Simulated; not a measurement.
# V_O(1) in ZrO₂ by PBEsol and PBE0

An O vacancy (V_O(1)) in ZrO₂ (Pca2₁), in a supercell of 144 atoms, run with PBEsol and with PBE0. Chemical potentials are those of the pure elements in each functional. For O this is the O-rich limit, where the defect costs the most; other conditions shift all charge states alike. Each panel has its own valence edge at zero. The table lists the levels that lie inside the gap in both.

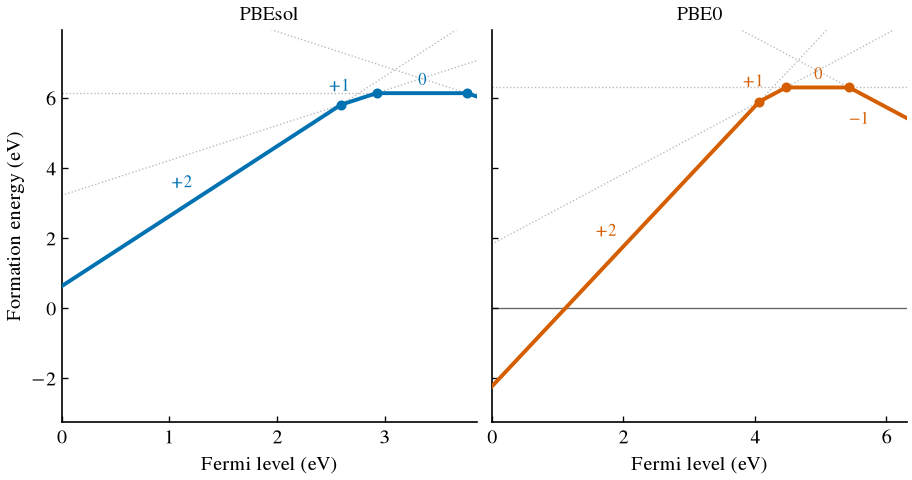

```
level above the valence edge (eV)  PBEsol  PBE0
                         ε(+2/+1)    2.59  4.07
                          ε(+1/0)    2.92  4.47
                          ε(0/−1)    3.76  5.43
                              gap    3.85  6.31
```

The gap opens from 3.85 eV in PBEsol to 6.31 eV in PBE0. Through the gap the lowest state goes +2 → +1 → 0 → −1 in both. Of the levels inside both gaps, counted from each one's valence edge, ε(0/−1) moves the most, up by 1.68 eV. Under these conditions the neutral defect costs 6.13 eV in PBEsol and 6.29 eV in PBE0. Charge states from +2 to −1 were run. Levels within about 0.2 eV of a band edge can't be told from shallow ones in a cell of 144 atoms. Where a line runs below zero the crystal would take up the defect until the Fermi level has moved. Dotted lines continue the other charge states. Whether ZrO₂ takes this structure at room conditions isn't tested here.

Unless a measurement is named, the values are calculated.

Wall times in the study that this comes from, which may hold more runs than are used here, on shared hosts:

| run | level | formula | atoms | charge | k-mesh | cutoff | hardware | runs | wall time |
| --- | --- | --- | --- | --- | --- | --- | --- | --- | --- |
| cell relaxation | PBEsol | ZrO2 | 12 | 0 | 5×6×6 | 420 eV | 32 threads of Arm Neoverse V2 | 1 | 11 s |
| DFPT phonons | PBEsol | ZrO2 | 12 | 0 | 5×5×5 | 420 eV | 32 threads of Arm Neoverse V2 | 1 | 46 s |
| relaxation of atoms | PBEsol | ZrO2; Zr48O95 | 143 to 144 | 0 to +2 | 1×1×1 | 420 eV | 1 × NVIDIA GB200 with 32 threads of Arm Neoverse V2 | 4 | 3.1 to 7.5 s each |
| SCF | PBEsol | ZrO2 | 12 | 0 | 5×6×6 | 420 eV | 32 threads of Arm Neoverse V2 | 1 | 1.3 s |
| SCF | PBEsol | ZrO2 | 144 | 0 | 1×1×1 | 420 eV | 1 × NVIDIA GB200 with 32 threads of Arm Neoverse V2 | 1 | 1.7 s |
| relaxation of atoms | PBEsol, spin-polarised | Zr48O95 | 143 | -1 to +1 | 1×1×1 | 420 eV | 1 × NVIDIA GB200 with 32 threads of Arm Neoverse V2 | 2 | 8 to 13 s each |
| relaxation of atoms and bands | PBEsol | ZrO2 | 24 | 0 | 2×1×3 | 420 eV | 32 threads of Arm Neoverse V2 | 1 | 41 s |
| place-levels (post-processing) | PBEsol | Zr48O95 | 143 | 0 | – | – | 32 threads of Arm Neoverse V2 | 1 | 0.22 s |
| relaxation of atoms, from a saved state | PBE0, spin-polarised | Zr48O95 | 143 | -1 to +1 | 1×1×1 | 420 eV | 1 × NVIDIA GB200 with 32 threads of Arm Neoverse V2 | 2 | 45 s to 1.7 min each |
| relaxation of atoms, from a saved state | PBE0 | Zr48O95 | 143 | 0 to +2 | 1×1×1 | 420 eV | 1 × NVIDIA GB200 with 32 threads of Arm Neoverse V2 | 2 | 40 to 47 s each |
| relaxation of atoms | PBE0 | ZrO2 | 24 | 0 | 2×1×3 | 420 eV | 1 × NVIDIA GB200 with 32 threads of Arm Neoverse V2 | 1 | 8.6 s |
| SCF and fields at the nuclei, from a saved state | PBE0, spin-polarised | Zr48O95 | 143 | -1 to +1 | 1×1×1 | 420 eV | 1 × NVIDIA GB200 with 32 threads of Arm Neoverse V2 | 2 | 24 s each |
| SCF, from a saved state | PBE0 | Zr48O95 | 143 | 0 to +2 | 1×1×1 | 420 eV | 1 × NVIDIA GB200 with 32 threads of Arm Neoverse V2 | 2 | 10 s each |
| SCF and bands | PBE0 | ZrO2 | 24 | 0 | 2×1×3 | 420 eV | 1 × NVIDIA GB200 with 32 threads of Arm Neoverse V2 | 1 | 5.6 min |
| place-levels (post-processing) | PBE0 | Zr48O95 | 143 | 0 | – | – | 32 threads of Arm Neoverse V2 | 1 | 0.39 s |

Each time is that of one step. Some steps read the files of earlier runs, which need not all be listed here.
